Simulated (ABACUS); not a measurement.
## Band-structure run of V

The run: band-structure run of V (Im-3m, 1 atom in the cell). Method and program: Kohn-Sham DFT of a periodic cell, PBEsol, PseudoDojo NC SR 0.4.1 PBEsol standard, spin-polarised (ABACUS 3.10.1).

The structure derives from an entry of the Crystallography Open Database. It belongs to a series of runs on one base structure; here: bands on the converged density.

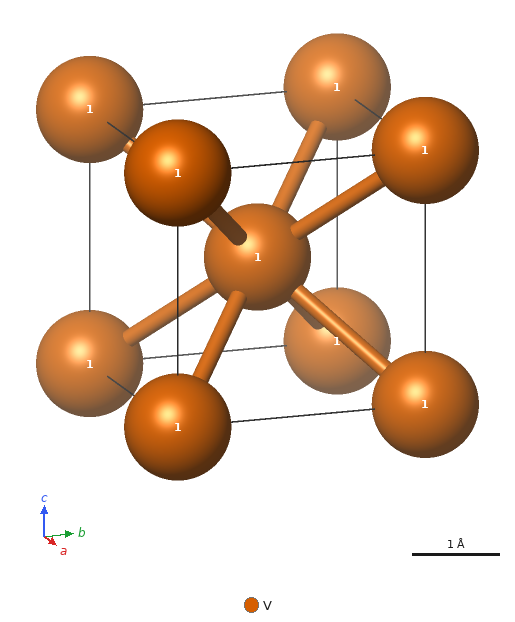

Figure 1. The structure as given in the input (ball-and-stick view of the cell 2 times as large as that of the calculation, set on its symmetry axes, seen slightly off an axis; atoms are numbered from 1 in the order of the input).

Input file:
```
INPUT_PARAMETERS
suffix              V
calculation         nscf
basis_type          pw
pseudo_dir          ./
symmetry            -1
dft_functional      pbesol
ecutwfc             84.0
pseudo_rcut         7
nspin               2
nbands              18
ks_solver           dav
smearing_method     fd
smearing_sigma      0.00367493
scf_thr             1e-08
scf_nmax            100
mixing_type         broyden
mixing_beta         0.4
init_chg            file
pw_diag_thr         1e-07
out_band            1
kpar                4
```

File STRU:
```
ATOMIC_SPECIES
V 50.9415 V.upf

LATTICE_CONSTANT
1.8897261246

LATTICE_VECTORS
-1.5143500000 1.5143500000 1.5143500000
1.5143500000 -1.5143500000 1.5143500000
1.5143500000 1.5143500000 -1.5143500000

ATOMIC_POSITIONS
Cartesian

V
0.0
1
0.0000000000 0.0000000000 0.0000000000 1 1 1 mag 2
```

File KPT:
```
K_POINTS
8
Line
0.00000000 0.00000000 0.00000000 10 // G
0.50000000 -0.50000000 0.50000000 10 // H
0.00000000 0.00000000 0.50000000 10 // N
0.00000000 0.00000000 0.00000000 10 // G
0.25000000 0.25000000 0.25000000 10 // P
0.50000000 -0.50000000 0.50000000 1 // H
0.25000000 0.25000000 0.25000000 10 // P
0.00000000 0.00000000 0.50000000 1 // N
```

Run on 4 threads of Intel Xeon @ 2.50GHz (Skylake/Cascade Lake), 12 GiB of memory available, shared host.

Launch command:
```bash
OMP_NUM_THREADS=1 mpirun -np 4 abacus > log
```

What the program printed:
```
ABACUS v3.10.1

               Atomic-orbital Based Ab-initio Computation at UStc

 ------------------------------------------------------------------------------------

 READING GENERAL INFORMATION
                           global_out_dir = OUT.V/
                           global_in_card = INPUT
                               pseudo_dir = ./
                              orbital_dir =
                                    DSIZE = 4
                                    GSIZE = 1

 READING UNITCELL INFORMATION
                                    ntype = 1
                  lattice constant (Bohr) = 1.88973
              lattice constant (Angstrom) = 1

 READING ATOM TYPE 1
                               atom label = V
                      L=0, number of zeta = 1
                      L=1, number of zeta = 1
                      L=2, number of zeta = 1
             number of atom for this type = 1
               magnetization of element 1 = 2

                        TOTAL ATOM NUMBER = 1
CARTESIAN COORDINATES ( UNIT =       1.889726124600 Bohr ).
    atom                   x                   y                   z     mag                  vx                  vy                  vz
tauc_V1            0.0000000000        0.0000000000        0.0000000000  2.0000        0.0000000000        0.0000000000        0.0000000000

                          Volume (Bohr^3) = 93.7423
                             Volume (A^3) = 13.8912

 Lattice vectors: (Cartesian coordinate: in unit of a_0)
             -1.51435            +1.51435            +1.51435
             +1.51435            -1.51435            +1.51435
             +1.51435            +1.51435            -1.51435
 Reciprocal vectors: (Cartesian coordinate: in unit of 2 pi/a_0)
                   +0           +0.330175           +0.330175
            +0.330175                  +0           +0.330175
            +0.330175           +0.330175                  +0
 The esolver type has been set to : ksdft_pw

                PAO radial cut off (Bohr) = 7

 Read in pseudopotential file is V.upf
                     pseudopotential type = NC
          exchange-correlation functional = PBESOL
                 nonlocal core correction = 1
                        valence electrons = 13
                                     lmax = 2
                           number of zeta = 4
                     number of projectors = 6
                           L of projector = 0
                           L of projector = 0
                           L of projector = 1
                           L of projector = 1
                           L of projector = 2
                           L of projector = 2
     initial pseudo atomic orbital number = 10
 The readin total magnetization is 2

 SETUP THE ELECTRONS NUMBER
             electron number of element V = 13
       total electron number of element V = 13
            AUTOSET number of electrons:  = 13
                           occupied bands = 7
                                   NBANDS = 18
                                   NLOCAL = 9

%%%%%%%%%%%%%%%%%%%%%%%%%%%%%%%%%%%%%%%%%%%%%%%%%%%%%%%%%%%%%%%%%%%%%%%%%%%%%%%%%%%%%%%%%%%%%%%%%%%%%%%%%%
 Warning: the number of valence electrons in pseudopotential > 5 for V: [Ar] 3d3 4s2
 Pseudopotentials with additional electrons can yield (more) accurate outcomes, but may be less efficient.
 If you're confident that your chosen pseudopotential is appropriate, you can safely ignore this warning.
%%%%%%%%%%%%%%%%%%%%%%%%%%%%%%%%%%%%%%%%%%%%%%%%%%%%%%%%%%%%%%%%%%%%%%%%%%%%%%%%%%%%%%%%%%%%%%%%%%%%%%%%%%

 SETUP THE PLANE WAVE BASIS
 energy cutoff for charge/potential (unit:Ry) = 336
            fft grid for charge/potential = [ 30, 30, 30 ]
                        fft grid division = [ 1, 1, 1 ]
        big fft grid for charge/potential = [ 30, 30, 30 ]
                                     nbxx = 27000
                                     nrxx = 27000

 SETUP PLANE WAVES FOR CHARGE/POTENTIAL
                    number of plane waves = 9861
                         number of sticks = 623

 PARALLEL PW FOR CHARGE/POTENTIAL
     PROC   COLUMNS(POT)             PW
        1            623           9861
 --------------- sum -------------------
        1            623           9861
                            number of |g| = 130
                                  max |g| = 30.3063
                                  min |g| = 0

----------- Double Check Mixing Parameters Begin ------------
mixing_type: broyden
mixing_beta: 0.4
mixing_gg0: 1
mixing_gg0_min: 0.1
mixing_beta_mag: 1.6
mixing_gg0_mag: 0
mixing_ndim: 8
----------- Double Check Mixing Parameters End ------------

 SETUP K-POINTS
                                    nspin = 2
                                   nkstot = 62
K-POINTS DIRECT COORDINATES
 KPOINTS    DIRECT_X    DIRECT_Y    DIRECT_Z  WEIGHT
       1  0.00000000  0.00000000  0.00000000  1.0000
       2  0.05000000 -0.05000000  0.05000000  1.0000
       3  0.10000000 -0.10000000  0.10000000  1.0000
       4  0.15000000 -0.15000000  0.15000000  1.0000
       5  0.20000000 -0.20000000  0.20000000  1.0000
       6  0.25000000 -0.25000000  0.25000000  1.0000
       7  0.30000000 -0.30000000  0.30000000  1.0000
       8  0.35000000 -0.35000000  0.35000000  1.0000
       9  0.40000000 -0.40000000  0.40000000  1.0000
      10  0.45000000 -0.45000000  0.45000000  1.0000
      11  0.50000000 -0.50000000  0.50000000  1.0000
      12  0.45000000 -0.45000000  0.50000000  1.0000
      13  0.40000000 -0.40000000  0.50000000  1.0000
      14  0.35000000 -0.35000000  0.50000000  1.0000
      15  0.30000000 -0.30000000  0.50000000  1.0000
      16  0.25000000 -0.25000000  0.50000000  1.0000
      17  0.20000000 -0.20000000  0.50000000  1.0000
      18  0.15000000 -0.15000000  0.50000000  1.0000
      19  0.10000000 -0.10000000  0.50000000  1.0000
      20  0.05000000 -0.05000000  0.50000000  1.0000
      21  0.00000000  0.00000000  0.50000000  1.0000
      22  0.00000000  0.00000000  0.45000000  1.0000
      23  0.00000000  0.00000000  0.40000000  1.0000
      24  0.00000000  0.00000000  0.35000000  1.0000
      25  0.00000000  0.00000000  0.30000000  1.0000
      26  0.00000000  0.00000000  0.25000000  1.0000
      27  0.00000000  0.00000000  0.20000000  1.0000
      28  0.00000000  0.00000000  0.15000000  1.0000
      29  0.00000000  0.00000000  0.10000000  1.0000
      30  0.00000000  0.00000000  0.05000000  1.0000
[... 32 further k points ...]

           k-point number in this process = 16
       minimum distributed K point number = 15
                             nks(nspin=2) = 32
                          nkstot(nspin=2) = 124

[... K-POINTS CARTESIAN COORDINATES: 32 rows ...]

[... K-POINTS DIRECT COORDINATES: 32 rows ...]

 SETUP PLANE WAVES FOR WAVE FUNCTIONS
     energy cutoff for wavefunc (unit:Ry) = 84
              fft grid for wave functions = [ 30, 30, 30 ]
                    number of plane waves = 1721
                         number of sticks = 197

 PARALLEL PW FOR WAVE FUNCTIONS
     PROC   COLUMNS(POT)             PW
        1            197           1721
 --------------- sum -------------------
        1            197           1721

 SETUP NONLOCAL PSEUDOPOTENTIALS IN PLANE WAVE BASIS
 V non-local projectors:
 projector 1 L=0
 projector 2 L=0
 projector 3 L=1
 projector 4 L=1
 projector 5 L=2
 projector 6 L=2
      TOTAL NUMBER OF NONLOCAL PROJECTORS = 18

 Init Non-Local PseudoPotential table :
 Init Non-Local-Pseudopotential done.

                                     npwx = 1264

 Make real space PAO into reciprocal space.
       max mesh points in Pseudopotential = 701
     dq(describe PAO in reciprocal space) = 0.01
                                    max q = 1104

 number of pseudo atomic orbitals for V is 4
WARNING: norm of atomic wavefunction # 3 of atomic type V is 0.999808, renormalized
WARNING: norm of atomic wavefunction # 4 of atomic type V is 0.993258, renormalized

 -------------------------------------------
 NONSELF-CONSISTENT
 -------------------------------------------
                                 init_chg = file
 try to read charge from file
 Read in the charge density: OUT.V//V-CHARGE-DENSITY.restart

 PW ALGORITHM --------------- ION=   1  ELEC=   1--------------------------------
 k(1/124) Iter steps (avg)=16 threshold=1e-07
 k(2/124) Iter steps (avg)=11 threshold=1e-07
 k(3/124) Iter steps (avg)=12 threshold=1e-07
 k(4/124) Iter steps (avg)=18 threshold=1e-07
 k(5/124) Iter steps (avg)=17 threshold=1e-07
 k(6/124) Iter steps (avg)=11 threshold=1e-07
 k(7/124) Iter steps (avg)=11 threshold=1e-07
 k(8/124) Iter steps (avg)=12 threshold=1e-07
 k(9/124) Iter steps (avg)=16 threshold=1e-07
 k(10/124) Iter steps (avg)=20 threshold=1e-07
 k(11/124) Iter steps (avg)=21 threshold=1e-07
 k(12/124) Iter steps (avg)=20 threshold=1e-07
 k(13/124) Iter steps (avg)=17 threshold=1e-07
 k(14/124) Iter steps (avg)=16 threshold=1e-07
 k(15/124) Iter steps (avg)=17 threshold=1e-07
 k(16/124) Iter steps (avg)=18 threshold=1e-07
 k(17/124) Iter steps (avg)=13 threshold=1e-07
 k(18/124) Iter steps (avg)=11 threshold=1e-07
 k(19/124) Iter steps (avg)=13 threshold=1e-07
 k(20/124) Iter steps (avg)=21 threshold=1e-07
 k(21/124) Iter steps (avg)=17 threshold=1e-07
 k(22/124) Iter steps (avg)=11 threshold=1e-07
 k(23/124) Iter steps (avg)=10 threshold=1e-07
 k(24/124) Iter steps (avg)=12 threshold=1e-07
 k(25/124) Iter steps (avg)=17 threshold=1e-07
 k(26/124) Iter steps (avg)=22 threshold=1e-07
 k(27/124) Iter steps (avg)=20 threshold=1e-07
 k(28/124) Iter steps (avg)=21 threshold=1e-07
 k(29/124) Iter steps (avg)=18 threshold=1e-07
 k(30/124) Iter steps (avg)=14 threshold=1e-07
 k(31/124) Iter steps (avg)=18 threshold=1e-07
 k(32/124) Iter steps (avg)=18 threshold=1e-07
[... levels at 32 k points of this process ...]

          total magnetism (Bohr mag/cell) = 0.00125427
       absolute magnetism (Bohr mag/cell) = 0.00125433
                        nelec for spin up = 6.50063
                      nelec for spin down = 6.49937

 Density error is 0.00000000000
                          Error Threshold = 1.00000000000e-07
----------------------------------------------------------
     Energy           Rydberg                 eV
----------------------------------------------------------
 E_KohnSham     -147.5030045197      -2006.8813335872
 E_KS(sigma->0) -147.5020712720      -2006.8686361013
 E_Harris       -147.5030045197      -2006.8813335872
 E_band         -11.2131290086       -152.5624469255
 E_one_elec     -46.5496930664       -633.3410658536
 E_Hartree      29.1462455247        396.5550144435
 E_xc           -22.6390119322       -308.0195593682
 E_Ewald        -107.4586785505      -1462.0503278371
 E_entropy(-TS) -0.0018664953        -0.0253949717
 E_descf        0.0000000000         0.0000000000
 E_exx          0.0000000000         0.0000000000
 E_Fermi        1.1985094506         16.3065576345
----------------------------------------------------------

 charge density convergence is achieved
 final etot is -2006.8813336 eV
 EFERMI = 16.306557634 eV

 STATE ENERGY(eV) AND OCCUPATIONS    NSPIN == 2
SPIN UP :
 1/16 kpoint (Cartesian) = 0.0000 0.0000 0.0000 (1205 pws)
       1       -47.6281      0.0161290
       2       -21.0747      0.0161290
       3       -21.0747      0.0161290
       4       -21.0747      0.0161290
       5        9.38531      0.0161290
       6        16.3180     0.00714683
       7        16.3180     0.00714683
       8        16.3180     0.00714683
       9        18.2478    2.22059e-19
      10        18.2478    2.22059e-19
      11        36.2513        0.00000
      12        36.2513        0.00000
      13        36.2513        0.00000
      14        42.8023        0.00000
      15        42.8023        0.00000
      16        46.3746        0.00000
      17        46.3746        0.00000
      18        46.3746        0.00000

 2/16 kpoint (Cartesian) = 0.0000 0.033017 0.0000 (1229 pws)
       1       -47.6196      0.0161290
       2       -21.1038      0.0161290
       3       -21.0877      0.0161290
       4       -21.0877      0.0161290
       5        9.58174      0.0161290
       6        16.3054     0.00815430
       7        16.3054     0.00815430
       8        16.3878     0.00265289
       9        18.0945    4.75798e-18
      10        18.3051    7.06040e-20
      11        35.7369        0.00000
      12        36.3899        0.00000
      13        36.3899        0.00000
      14        41.6054        0.00000
      15        43.8147        0.00000
      16        44.8450        0.00000
      17        44.8450        0.00000
      18        46.3611        0.00000

 3/16 kpoint (Cartesian) = 0.0000 0.066035 0.0000 (1229 pws)
       1       -47.5950      0.0161290
       2       -21.1837      0.0161290
       3       -21.1257      0.0161290
       4       -21.1257      0.0161290
       5        10.1488      0.0161290
       6        16.2883     0.00951699
       7        16.2883     0.00951699
       8        16.5926    5.26854e-05
       9        17.6576    2.97072e-14
      10        18.4627    3.01764e-21
      11        34.7639        0.00000
      12        36.5870        0.00000
      13        36.5870        0.00000
      14        39.3624        0.00000
      15        43.3693        0.00000
      16        43.3693        0.00000
      17        46.2554        0.00000
      18        46.3296        0.00000

 4/16 kpoint (Cartesian) = 0.0000 0.099052 0.0000 (1217 pws)
       1       -47.5578      0.0161290
       2       -21.2946      0.0161290
       3       -21.1858      0.0161290
       4       -21.1858      0.0161290
       5        11.0162      0.0161290
       6        16.3177     0.00716995
       7        16.3177     0.00716995
       8        16.9179    7.89167e-08
       9        17.0004    1.51649e-08
      10        18.6861    3.46196e-23
      11        33.8907        0.00000
      12        36.1917        0.00000
      13        36.1917        0.00000
      14        37.1351        0.00000
      15        42.9813        0.00000
      16        42.9813        0.00000
      17        46.3038        0.00000
      18        49.4902        0.00000

 5/16 kpoint (Cartesian) = 0.0000 0.13207 0.0000 (1216 pws)
       1       -47.5126      0.0161290
       2       -21.4118      0.0161290
       3       -21.2628      0.0161290
       4       -21.2628      0.0161290
       5        12.0496      0.0161290
       6        16.2128      0.0139829
       7        16.4524    0.000828360
       8        16.4524    0.000828360
       9        17.3396    1.71743e-11
      10        18.9578    1.50972e-25
      11        33.2567        0.00000
      12        34.8684        0.00000
      13        34.8684        0.00000
      14        35.3246        0.00000
      15        43.9687        0.00000
      16        43.9687        0.00000
      17        46.3185        0.00000
      18        51.0168        0.00000

 6/16 kpoint (Cartesian) = 0.0000 0.16509 0.0000 (1208 pws)
       1       -47.4647      0.0161290
       2       -21.5132      0.0161290
       3       -21.3498      0.0161290
       4       -21.3498      0.0161290
       5        13.0142      0.0161290
       6        15.3902      0.0161290
       7        16.7394    2.80633e-06
       8        16.7394    2.80633e-06
       9        17.8232    1.08207e-15
      10        19.3671    4.21116e-29
      11        32.8472        0.00000
      12        33.0471        0.00000
      13        33.0471        0.00000
      14        34.1220        0.00000
      15        45.8336        0.00000
      16        45.8336        0.00000
      17        46.4128        0.00000
      18        49.0347        0.00000

[... levels at 26 further k points ...]

 --------------------------------------------
 !FINAL_ETOT_IS -2006.881333587151 eV
 --------------------------------------------

 Output bands in file: OUT.V/BANDS_1.dat

 Output bands in file: OUT.V/BANDS_2.dat
```

Standard output:
```
ABACUS v3.10.1

               Atomic-orbital Based Ab-initio Computation at UStc

%%%%%%%%%%%%%%%%%%%%%%%%%%%%%%%%%%%%%%%%%%%%%%%%%%%%%%%%%%%%%%%%%%%%%%%%%%%%%%%%%%%%%%%%%%%%%%%%%%%%%%%%%
 Warning: the number of valence electrons in pseudopotential > 5 for V: [Ar] 3d3 4s2
 Pseudopotentials with additional electrons can yield (more) accurate outcomes, but may be less efficient.
 If you're confident that your chosen pseudopotential is appropriate, you can safely ignore this warning.
%%%%%%%%%%%%%%%%%%%%%%%%%%%%%%%%%%%%%%%%%%%%%%%%%%%%%%%%%%%%%%%%%%%%%%%%%%%%%%%%%%%%%%%%%%%%%%%%%%%%%%%%%

 UNIFORM GRID DIM        : 30 * 30 * 30
 UNIFORM GRID DIM(BIG)   : 30 * 30 * 30
 ---------------------------------------------------------
 ---------------------------------------------------------
 SPIN    KPOINTS         PROCESSORS  THREADS
 2       124             4           4
 ---------------------------------------------------------
 Use plane wave basis
 ---------------------------------------------------------
 ELEMENT NATOM       XC
 V       1
 ---------------------------------------------------------
 Initial plane wave basis and FFT box
 ---------------------------------------------------------
 -------------------------------------------
 NONSELF-CONSISTENT :
 -------------------------------------------
 START CHARGE      : file
 ITER      TMAG       AMAG        ETOT/eV          EDIFF/eV         DRHO     TIME/s
 DA1      1.25e-03   1.25e-03  -2.00688133e+03   0.00000000e+00   0.0000e+00   9.59
```

Summary:

- outcome: converged
- space group (tolerance 0.01 Å): Im-3m (229)
- electrons treated: 13
- Fermi energy of the self-consistent step: 15.921 eV
- net moment of the cell: 0.00 μB
- integrated absolute moment: 0.00 μB
- wall time: 10 s (CPU time 40 s)
- peak memory: 0.36 GiB
